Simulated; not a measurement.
# Angle-resolved view of the (210) face of CsCl-type CaCd (slab Ca6Cd5), part 2 of 2

How far below the vacuum do the levels of the (210) face of CsCl-type CaCd (slab Ca6Cd5) lie, and where along the normal do they sit?

DFT, PBEsol, plane-wave PAW, default files, scalar-relativistic (the session's first sound run).

So far: The starting structure; Layer-resolved bands, DOS and potential.

## Step 2: Layer-resolved bands, DOS and potential (continued)

How the area divides among the shells (%):

| shell | 21.2 eV | 100 eV | 600 eV | 1486.7 eV | 5950 eV |
| --- | --- | --- | --- | --- | --- |
| Ca 4s | 1.2 | 1.2 | 0.5 | 0.7 | 2.1 |
| Ca 3p | 0.0 | 67.5 | 30.2 | 24.4 | 21.9 |
| Cd 5s | 0.1 | 0.9 | 0.9 | 1.7 | 9.0 |
| Cd 4d | 76.9 | 23.7 | 68.0 | 72.9 | 66.3 |
| Ca 3d* | 21.1 | 6.6 | 0.2 | 0.1 | 0.0 |

Cross sections used, in Mb an electron:

| shell | 21.2 eV | 100 eV | 600 eV | 1486.7 eV | 5950 eV |
| --- | --- | --- | --- | --- | --- |
| Ca 4s | 0.084 | 0.018 | 9.9e-4 | 1.7e-4 | 6.9e-6 |
| Ca 3p | - | 0.22 | 0.012 | 0.0011 | 1.5e-5 |
| Cd 5s | 0.0084 | 0.020 | 0.0017 | 3.6e-4 | 2.6e-5 |
| Cd 4d | 0.96 | 0.086 | 0.022 | 0.0026 | 3.2e-5 |
| Ca 3d* | 3.3 | 0.23 | 9.2e-4 | 3.2e-5 | 9.2e-8 |

Regions along c: top from 12.2 to 18.8 Å, middle from 9.3 to 12.2 Å. The top region's edge passes close to a layer, so the weights are only a guide.

States with weight above 0.08 nearest the zero at X of the zone, within the window kept, -6.0 to 2.6 eV (levels that the program groups as degenerate share a row):

```
E (eV)  weight, total  weight, top  weight, middle
 -0.70           1.00         0.15            0.69
 -0.67           1.00         0.36            0.27
 -0.48           1.00         0.41            0.18
 -0.44           1.00         0.34            0.32
 -0.21           1.00         0.35            0.30
  0.18           1.00         0.32            0.37
  0.38           1.00         0.45            0.11
  0.44           1.00         0.40            0.20
  0.76           1.00         0.46            0.07
  1.34           1.00         0.35            0.29
```

States with weight above 0.08 nearest the zero at Γ of the zone, within the window kept, -6.0 to 2.6 eV (levels that the program groups as degenerate share a row):

```csv
E (eV),"weight, total","weight, top","weight, middle"
-1.38,1.00,0.34,0.31
-1.03,1.00,0.41,0.17
-0.57,1.00,0.39,0.22
0.17,1.00,0.41,0.17
0.62,1.00,0.38,0.23
0.66,1.00,0.36,0.28
1.06,1.00,0.39,0.19
1.21,1.00,0.46,0.08
1.31,1.00,0.43,0.14
1.33,1.00,0.27,0.47
```

States with weight above 0.08 nearest the zero at Y of the zone, within the window kept, -6.0 to 2.6 eV (levels that the program groups as degenerate share a row):

```
E (eV)  weight, total  weight, top  weight, middle
 -1.25           1.00         0.37            0.26
 -0.83           1.00         0.25            0.50
 -0.53           1.00         0.37            0.26
 -0.32           1.00         0.37            0.26
 -0.09           1.00         0.41            0.17
  0.07           1.00         0.43            0.14
  0.45           1.00         0.42            0.15
  0.83           1.00         0.46            0.07
  0.96           1.00         0.37            0.27
  1.06           1.00         0.39            0.21
```

States with weight above 0.08 nearest the zero at S of the zone, within the window kept, -6.0 to 2.6 eV (levels that the program groups as degenerate share a row):

```csv
E (eV),"weight, total","weight, top","weight, middle"
-1.11,1.00,0.39,0.23
-0.92,1.00,0.45,0.10
-0.54,1.00,0.28,0.44
-0.51,1.00,0.28,0.45
-0.24,1.00,0.34,0.32
0.08,1.00,0.41,0.18
0.13,1.00,0.36,0.28
0.76,1.00,0.46,0.07
1.04,1.00,0.38,0.24
1.04,1.00,0.39,0.23
```

The largest force component on a free atom is 0.011 eV/Å, so the atoms are at rest for these settings too. At the Fermi level the DOS is 7.04 states/eV a cell.

## Step 3: With spin–orbit coupling

This step: DFT, PBEsol, plane-wave PAW, default files, with spin-orbit coupling.

Spin–orbit coupling splits and shifts levels of heavy atoms, so the bands are solved again with spinors.

Contents of input.yaml:

```yaml
crystal:
  lattice:
    - [3.80926031, 0.0, 0.0]
    - [0.0, 8.5177649972, 0.0]
    - [0.0, 0.0, 21.5177649972]
  atoms:
    - { symbol: Ca, position: [1.0, 0.2990869814, 0.6896718626] }
    - { symbol: Cd, position: [0.5, 0.0097838705, 0.6494781945] }
    - { symbol: Ca, position: [1.0, 0.7077336255, 0.6176199318] }
    - { symbol: Cd, position: [0.5, 0.408760851, 0.579169607] }
    - { symbol: Ca, position: [1.0, 0.108760851, 0.539584804] }
    - { symbol: Cd, position: [0.5, 0.808760851, 0.5] }
    - { symbol: Ca, position: [1.0, 0.508760851, 0.460415196] }
    - { symbol: Cd, position: [0.5, 0.208760851, 0.420830393] }
    - { symbol: Ca, position: [1.0, 0.9097880765, 0.3823800682] }
    - { symbol: Cd, position: [0.5, 0.6077378315, 0.3505218055] }
    - { symbol: Ca, position: [1.0, 0.3184347206, 0.3103281374] }
kpoints:
  mp_grid: { grid: [10, 6, 1] }
  band_path:
    path:
      - [0.5, 0.0, 0.0]
      - [0.0, 0.0, 0.0]
      - [0.0, 0.5, 0.0]
      - [0.5, 0.5, 0.0]
      - [0.5, 0.0, 0.0]
    npoints: 15
scf:
  occupations: { method: fermi_dirac, width: 0.05 }
  n_extra_bands: 40
hamiltonian:
  xc: pbesol
  pseudopotentials: { kind: paw_fr }
output:
  forces: true
  write_potential: true
  volumetric_format: []
  fatbands: true
magnetization:
  noncollinear: true
  spin_orbit: true
```

Started as:

```sh
$ dft run input.yaml --threads 8 --pin off --max-ram 20480MiB --backend cpu --events-out ev --progress --plain --runs-dir out
```

Numbers of over 12 decimals in the logs are rounded to 6 here.

The log of the run:

```text
[...]
non-collinear run that drives no moment, with spin-orbit: no starting moment large enough to seed its density (crystal.atoms[].spin), no starting occupations that ask for one, no magnetisation constraint and no magnetic field, so the semilocal B_xc is pinned to zero
Crystal: 11 atoms, lattice volume = 698.174 Å³
Basis set: ecut = 420 eV, 13703 PW (Γ), exchange–correlation on 54×120×288 points (8 copies of the dense FFT grid, shifted against one another)
Bands: 200, of which v1, the nominal top of the filled ones, is band 160 counted from 1 (159 counted from 0)
Symmetry: 4 space group operations + 4 with time reversal
[...]
k-points: 24 of 60
Projection manifold: j_resolved (fully-relativistic pseudo-atomic orbitals)
[...]
SCF iter   1: F=—  HF=-51699.965886 eV  |F-HF|=—  |Δ(HF+E_count)|=         —  Δρ=2.11e-2  dr2=1.74e1  dr2_m=0.00e0 (ungated)  ethr=3.10e-3  |M|=0.00e0 ∫|m|=0.00e0 μB  |m|>n=0.0e0 m-floor=0.0e0 τ_xc=0.0e0  β_m=1.00  ⟨swp⟩=11.0  Hψ=13113  notcnv=0  defer=434
[...]
spin=Noncollinear: LDOS preconditioning applied to the charge; magnetization (m_x, m_y, m_z) channels mix plain (no charge-response kernel on spin).
SCF iter   2: F=—  HF=-51698.697011 eV  |F-HF|=—  |Δ(HF+E_count)|=    1.27e0  Δρ=2.68e-2  dr2=7.30e0  dr2_m=0.00e0 (ungated)  ethr=3.10e-3  |M|=0.00e0 ∫|m|=0.00e0 μB  |m|>n=0.0e0 m-floor=0.0e0 τ_xc=0.0e0  β_m=0.76  ⟨swp⟩=4.7  Hψ=5314  notcnv=0  defer=494
[...]
SCF iter  10: F=-51697.105247 eV  HF=-51697.105247 eV  |F-HF|=2.14e-8  |Δ(HF+E_count)|=   2.02e-8  Δρ=2.47e-6  dr2=7.43e-8  dr2_m=0.00e0 (ungated)  ethr=6.25e-11  |M|=0.00e0 ∫|m|=0.00e0 μB  |m|>n=0.0e0 m-floor=0.0e0 τ_xc=0.0e0  ⟨swp⟩=23.6  Hψ=22770  notcnv=0
SCF 1 converged in 10 iterations: F = -51697.105247 eV  dr2 = 7.43e-8
[...]
NSCF: frozen V_eff on 61 k-points
[...]
SCF converged after 10 iterations
Magnetization: |M| = 0.0000 μB,  M = (+0.0000, +0.0000, +0.0000) μB
Absolute magnetization: 0.0000 μB (∫|m|)
  site 0: m = (+0.0000, +0.0000, +0.0000) μB, |m| = 0.0000 μB  (R = 1.31 Å)
  site 1: m = (+0.0000, +0.0000, +0.0000) μB, |m| = 0.0000 μB  (R = 1.30 Å)
  site 2: m = (+0.0000, +0.0000, +0.0000) μB, |m| = 0.0000 μB  (R = 1.35 Å)
  site 3: m = (+0.0000, +0.0000, +0.0000) μB, |m| = 0.0000 μB  (R = 1.31 Å)
  site 4: m = (+0.0000, +0.0000, +0.0000) μB, |m| = 0.0000 μB  (R = 1.30 Å)
  site 5: m = (+0.0000, +0.0000, +0.0000) μB, |m| = 0.0000 μB  (R = 1.35 Å)
  site 6: m = (+0.0000, +0.0000, +0.0000) μB, |m| = 0.0000 μB  (R = 1.30 Å)
  site 7: m = (+0.0000, +0.0000, +0.0000) μB, |m| = 0.0000 μB  (R = 1.31 Å)
  site 8: m = (+0.0000, +0.0000, +0.0000) μB, |m| = 0.0000 μB  (R = 1.35 Å)
  site 9: m = (+0.0000, +0.0000, +0.0000) μB, |m| = 0.0000 μB  (R = 1.30 Å)
  site 10: m = (+0.0000, +0.0000, +0.0000) μB, |m| = 0.0000 μB  (R = 1.31 Å)
Free energy (F): -51697.105247 eV
[...]
Internal energy: -51697.047988 eV  (E = F + TS)
E sigma→0 (E₀):  -51697.076618 eV
Entropy (-TS):   -0.057258 eV (-5.205 meV/atom)
Fermi energy:    2.515390 eV
[...]
--- Forces (eV/Å), atoms counted from 1 ---
  atom   1  Ca    -0.00000000    -0.01161709    -0.01662517
  atom   2  Cd     0.00000000     0.00896479    -0.00074403
  atom   3  Ca    -0.00000000    -0.00059826    -0.01296128
  atom   4  Cd    -0.00000000     0.05232402     0.02655731
  atom   5  Ca    -0.00000000    -0.05009068    -0.22277422
  atom   6  Cd     0.00000000     0.00000000     0.00000000
  atom   7  Ca     0.00000000     0.05009068     0.22277422
  atom   8  Cd     0.00000000    -0.05232402    -0.02655731
  atom   9  Ca     0.00000000     0.00059826     0.01296128
  atom  10  Cd    -0.00000000    -0.00896479     0.00074403
  atom  11  Ca     0.00000000     0.01161709     0.01662517
  max |Σ_I F_I| component: 4.51e-17 eV/Å
--- Band table (eV; the first three rows and the last of 24) ---
  k-point 0: bands = [... 156 lower, 1.9444, 1.9444, 2.6873, 2.6873, 3.1338, 3.1338, 3.1679, 3.1679, ... 36 higher]
  k-point 1: bands = [... 156 lower, 2.1406, 2.1406, 2.6543, 2.6543, 2.9327, 2.9327, 3.2580, 3.2580, ... 36 higher]
  k-point 2: bands = [... 156 lower, 2.1246, 2.1246, 2.5734, 2.5734, 2.7996, 2.7996, 3.1444, 3.1444, ... 36 higher]
  k-point 23: bands = [... 156 lower, 1.9096, 1.9096, 2.0452, 2.0452, 2.2844, 2.2844, 2.5977, 2.5977, ... 36 higher]
```

Run time: 6.9 min. Hardware: 8 threads of Intel Xeon at 2.60GHz (Ice Lake), shared host; peak memory 15 GiB.

Numbers from this step:

| Item | Value |
| --- | --- |
| free energy | -51697.1052 eV |
| energy at zero smearing | -51697.0766 eV |
| smearing term TS | 0.05726 eV |
| work function, upper face | 2.876 eV |
| work function, lower face | 2.876 eV |

Electronic bands along the path, in eV, zero at the Fermi level; # counts the bands kept:

| point | #21 | #22 | #23 | #24 | #25 | #26 | #27 | #28 |
| --- | --- | --- | --- | --- | --- | --- | --- | --- |
| X | -0.41 | -0.41 | -0.21 | -0.21 | 0.17 | 0.17 | 0.38 | 0.38 |
| Γ | 0.17 | 0.17 | 0.62 | 0.62 | 0.65 | 0.65 | 1.06 | 1.06 |
| Y | -0.09 | -0.09 | 0.07 | 0.07 | 0.45 | 0.45 | 0.83 | 0.83 |
| S | -0.47 | -0.47 | -0.23 | -0.23 | 0.08 | 0.08 | 0.13 | 0.13 |
| X | -0.41 | -0.41 | -0.21 | -0.21 | 0.17 | 0.17 | 0.38 | 0.38 |

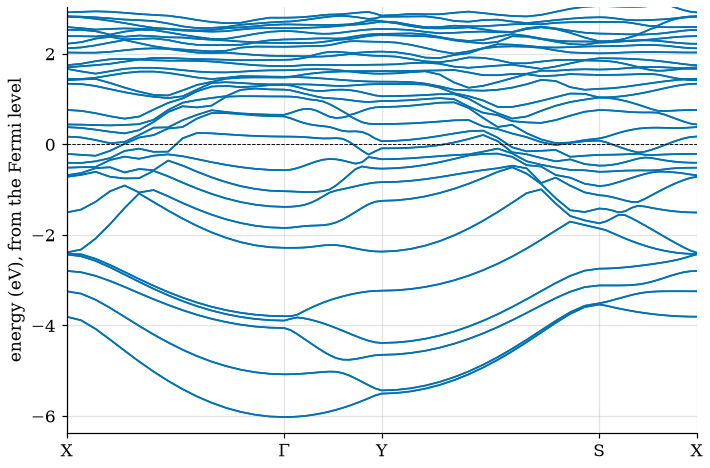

Electronic bands along the path.

Side by side:

```csv
quantity,this run,base run,difference
"work function, upper face (eV)",2.8757,2.8768,-0.00110
"work function, lower face (eV)",2.8757,2.8768,-0.00110
```

Of the bands kept, 6 cross the Fermi level on this path (spinor bands, one electron each).

## Step 4: With LDA

This step: DFT, LDA, plane-wave PAW, default files, scalar-relativistic.

The run is repeated with LDA on the same cell, to see how much the levels hang on the functional.

input.yaml: that of step 3 with these lines changed.

```diff
@@ -19,16 +19,8 @@
   mp_grid: { grid: [10, 6, 1] }
-  band_path:
-    path:
-      - [0.5, 0.0, 0.0]
-      - [0.0, 0.0, 0.0]
-      - [0.0, 0.5, 0.0]
-      - [0.5, 0.5, 0.0]
-      - [0.5, 0.0, 0.0]
-    npoints: 15
 scf:
   occupations: { method: fermi_dirac, width: 0.05 }
-  n_extra_bands: 40
+  n_extra_bands: 20
 hamiltonian:
-  xc: pbesol
-  pseudopotentials: { kind: paw_fr }
+  xc: lda
+  pseudopotentials: { kind: paw }
 output:
@@ -37,5 +29,18 @@
   volumetric_format: []
-  fatbands: true
-magnetization:
-  noncollinear: true
-  spin_orbit: true
+  eigenstates:
+    kpoints:
+      - [0.5, 0.0, 0.0]
+      - [0.45833333, 0.0, 0.0]
+      - [0.41666667, 0.0, 0.0]
+      - [0.375, 0.0, 0.0]
+      - [0.33333333, 0.0, 0.0]
+      - [0.29166667, 0.0, 0.0]
+      # [... 28 more points ...]
+      - [0.5, 0.16666667, 0.0]
+      - [0.5, 0.08333333, 0.0]
+    e_range: [-8.0, 4.0]
+    unfold:
+      supercell_matrix: [[1, 0, 0], [0, 1, 0], [0, 0, 1]]
+      layers:
+        axis: 3
+        edges: [0.124435, 0.430727, 0.430827, 0.569172, 0.569272, 0.875564]
```

The log of the run:

```text
[...]
Crystal: 11 atoms, lattice volume = 698.174 Å³
Basis set: ecut = 420 eV, 13703 PW (Γ)
Bands: 100, of which v1, the nominal top of the filled ones, is band 80 counted from 1 (79 counted from 0)
Symmetry: 4 space group operations
[...]
k-points: 24 of 60
[...]
SCF iter   1: F=—  HF=-51226.150461 eV  |F-HF|=—  |Δ(HF+E_count)|=         —  Δρ=4.38e-3  dr2=1.60e-1  ethr=1.77e-3  ⟨swp⟩=12.4  Hψ=12331  notcnv=0  defer=58
[...]
SCF iter   8: F=-51226.114319 eV  HF=-51226.114319 eV  |F-HF|=7.14e-9  |Δ(HF+E_count)|=   4.33e-8  Δρ=2.20e-6  dr2=5.54e-8  ethr=6.25e-11  ⟨swp⟩=21.2  Hψ=18598  notcnv=0
SCF 1 converged in 8 iterations: F = -51226.114319 eV  dr2 = 5.54e-8
[...]
SCF converged after 8 iterations
Free energy (F): -51226.114319 eV
[...]
Internal energy: -51226.057671 eV  (E = F + TS)
E sigma→0 (E₀):  -51226.085995 eV
Entropy (-TS):   -0.056647 eV (-5.150 meV/atom)
Fermi energy:    2.350223 eV
[...]
--- Forces (eV/Å), atoms counted from 1 ---
  atom   1  Ca    -0.00000000    -0.06944439    -0.21003072
  atom   2  Cd    -0.00000000     0.05365325    -0.12239243
  atom   3  Ca    -0.00000000     0.02352837    -0.13778708
  atom   4  Cd     0.00000000     0.04993256     0.04725624
  atom   5  Ca    -0.00000000    -0.05696045    -0.19601059
  atom   6  Cd    -0.00000000     0.00000000     0.00000000
  atom   7  Ca     0.00000000     0.05696045     0.19601059
  atom   8  Cd     0.00000000    -0.04993256    -0.04725624
  atom   9  Ca     0.00000000    -0.02352837     0.13778708
  atom  10  Cd     0.00000000    -0.05365325     0.12239243
  atom  11  Ca     0.00000000     0.06944439     0.21003072
  max |Σ_I F_I| component: 2.78e-17 eV/Å
--- Band table (eV; the first three rows and the last of 24) ---
  k-point 0: bands = [... 76 lower, 0.9866, 1.3088, 1.8000, 2.5423, 2.9892, 3.0055, 3.3942, 3.5366, ... 16 higher]
  k-point 1: bands = [... 76 lower, 1.1439, 1.3090, 1.9802, 2.5111, 2.7883, 3.0943, 3.3204, 3.3940, ... 16 higher]
  k-point 2: bands = [... 76 lower, 1.4064, 1.7048, 1.9676, 2.4184, 2.6543, 2.9846, 3.0043, 3.3193, ... 16 higher]
  k-point 23: bands = [... 76 lower, 1.2577, 1.4551, 1.8117, 1.8367, 2.1211, 2.4260, 2.4900, 3.1303, ... 16 higher]
```

It took 23 s on 8 threads; peak memory 3.2 GiB.

This step gave:

```yaml
free_energy: -51226.1143 eV
energy_at_zero_smearing: -51226.0860 eV
smearing_term_ts: 0.05665 eV
fermi_energy: 2.350 eV
work_function_upper_face: 3.023 eV
work_function_lower_face: 3.023 eV
```

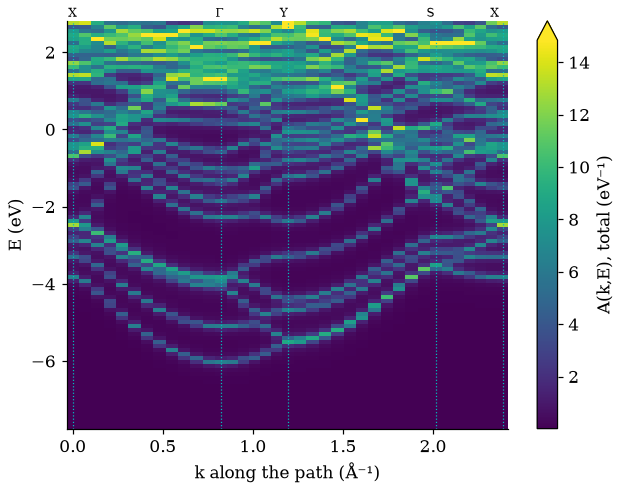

A(k,E), total over k along the path and E. Zero: Fermi level.

Peaks of A(k,E) at the labelled points: for each region the eleven nearest the zero at most, each over 6 % of that point's highest, and the highest may be left out; weight and spread sum the levels within three half widths or 0.3 eV, so near peaks share levels. Peaks of the spectral function, the first 40 of 132 rows:

| point | weight on | E (eV) | A (1/eV) | weight near the peak | rms spread of levels (eV) |
| --- | --- | --- | --- | --- | --- |
| X | total | -1.48 | 6.55 | 1 | 0 |
| X | total | -0.66 | 12.46 | 4 | 0.12 |
| X | total | -0.44 | 11.79 | 5 | 0.178 |
| X | total | -0.2 | 7.241 | 3 | 0.114 |
| X | total | 0.18 | 7.3 | 3 | 0.109 |
| X | total | 0.4 | 11.53 | 3 | 0.109 |
| X | total | 0.76 | 6.783 | 1 | 0 |
| X | total | 1.4 | 13.1 | 5 | 0.14 |
| X | total | 1.66 | 16.41 | 5 | 0.13 |
| X | total | 1.98 | 9.127 | 4 | 0.17 |
| X | total | 2.08 | 10.21 | 4 | 0.128 |
| X | top | -1.48 | 2.821 | 0.434 | 0 |
| X | top | -0.66 | 3.414 | 1.266 | 0.114 |
| X | top | -0.44 | 4.388 | 1.612 | 0.17 |
| X | top | -0.2 | 2.516 | 1.093 | 0.113 |
| X | top | 0.18 | 2.378 | 1.164 | 0.103 |
| X | top | 0.4 | 4.871 | 1.164 | 0.103 |
| X | top | 0.76 | 3.094 | 0.462 | 0 |
| X | top | 1.4 | 5.51 | 1.977 | 0.138 |
| X | top | 1.66 | 6.526 | 2.075 | 0.133 |
| X | top | 2 | 3.312 | 1.548 | 0.177 |
| X | top | 2.08 | 3.804 | 1.364 | 0.121 |
| X | middle | -1.48 | 0.906 | 0.132 | 0 |
| X | middle | -0.68 | 5.904 | 1.466 | 0.119 |
| X | middle | -0.42 | 3.182 | 1.774 | 0.185 |
| X | middle | -0.2 | 2.208 | 0.812 | 0.114 |
| X | middle | 0.18 | 2.541 | 0.671 | 0.117 |
| X | middle | 0.42 | 1.813 | 0.671 | 0.117 |
| X | middle | 0.76 | 0.592 | 0.075 | 0 |
| X | middle | 1.32 | 2.298 | 0.574 | 0.056 |
| X | middle | 1.42 | 2.107 | 1.134 | 0.155 |
| X | middle | 1.66 | 3.332 | 0.842 | 0.117 |
| X | middle | 1.98 | 2.502 | 0.898 | 0.132 |
| Γ | total | -1.82 | 6.584 | 1 | 0 |
| Γ | total | -1.36 | 6.655 | 1 | 0 |
| Γ | total | -1.04 | 6.677 | 1 | 0 |
| Γ | total | -0.56 | 6.349 | 1 | 0 |
| Γ | total | 0.2 | 6.561 | 1 | 0 |
| Γ | total | 0.64 | 12.66 | 2 | 0.008 |
| Γ | total | 1.04 | 8.134 | 4 | 0.1 |

The planar mean, electrostatic potential oscillates, so the rows of the table below give means over windows of 2 Å about each position, cut where the curve ends. Its maxima inside the range that stand out by 2 % of the span (Å: eV): 7.3: -4.01, 9.1: -3.39, 10.8: -3.21, 12.4: -3.39, 14.2: -4.01. Its minima: 7.0: -4.19, 8.2: -5.30, 9.9: -4.37, 11.7: -4.37, 13.3: -5.30, 14.5: -4.19.

From the Fermi level. Table of planar mean, electrostatic potential by z; means over each step:

```csv
z (Å),"planar mean, electrostatic potential (eV)"
0,3.02
2,3.02
4,2.91
6,-0.287
8,-4.45
10,-3.77
12,-3.93
14,-4.37
16,1.25
18,2.98
20,3.02
```

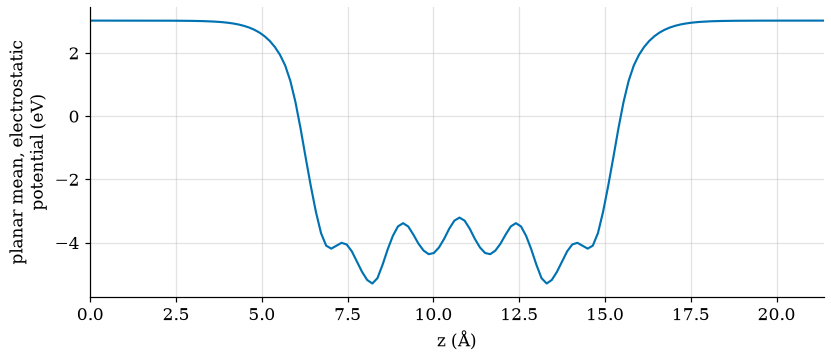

Planar mean, electrostatic potential against z.

Levels are drawn here with a half width of 0.05 eV, so heights of A(k,E) don't compare between steps with other widths.

Side by side:

```
                      quantity  this run  base run  difference
work function, upper face (eV)    3.0235    2.8768       0.147
work function, lower face (eV)    3.0235    2.8768       0.147
```

The two runs differ clearly in the work function, upper face: 3.02 eV against 2.88 eV.

## Step 5: Summary of results

| Quantity | Value |
| --- | --- |
| work function | 2.88 eV |
| Cd 4d centre of the filled part above −10 eV, from the plotted curve, middle | -8.44 eV |

In words: The Fermi level of the (210) face of CsCl-type CaCd (slab Ca6Cd5) lies 2.88 eV below the vacuum. These regions are too coarse for a count of the upper face's surface states. At 21.2 eV the valence spectrum has its highest listed peak within 10.8 eV at 8.6 eV (Cd 4d). At 1486.7 eV the valence spectrum has its highest listed peak within 13 eV at 8.5 eV (Cd 4d). The shell named is the one with most of the intensity, cross sections included, not always the one with most states there. With spin-orbit coupling on, the work function stays within 0.02 eV. With LDA, the work function moves from 2.88 to 3.02 eV. The structure comes from a computed Materials Project entry, not from a measurement. Semilocal functionals put filled localised shells such as Cd 4d too near the top of the filled states. Small or evenly spaced maxima in the DOS and spectra can be ripples of the k-mesh or the slab's few quantum-well levels. The slab's own atoms span 8.2 Å, so bulk bands appear as a few quantum-well levels, and states of the two faces can mix.

[Logs are printed without paths, hosts, clocks, repeated set-up lines and the standing remarks that a program may print on its own settings, such as how far it seeks lower states.]

[Hosts, paths, dates, database ids (printed as entryN), source tags and the programs' standing remarks are cut or masked in the printed files.]

[Maps of the electrostatic potential energy from the program leave out the sawtooth potential of an applied field or a dipole correction, so their vacuum need not be flat; work functions include it.]
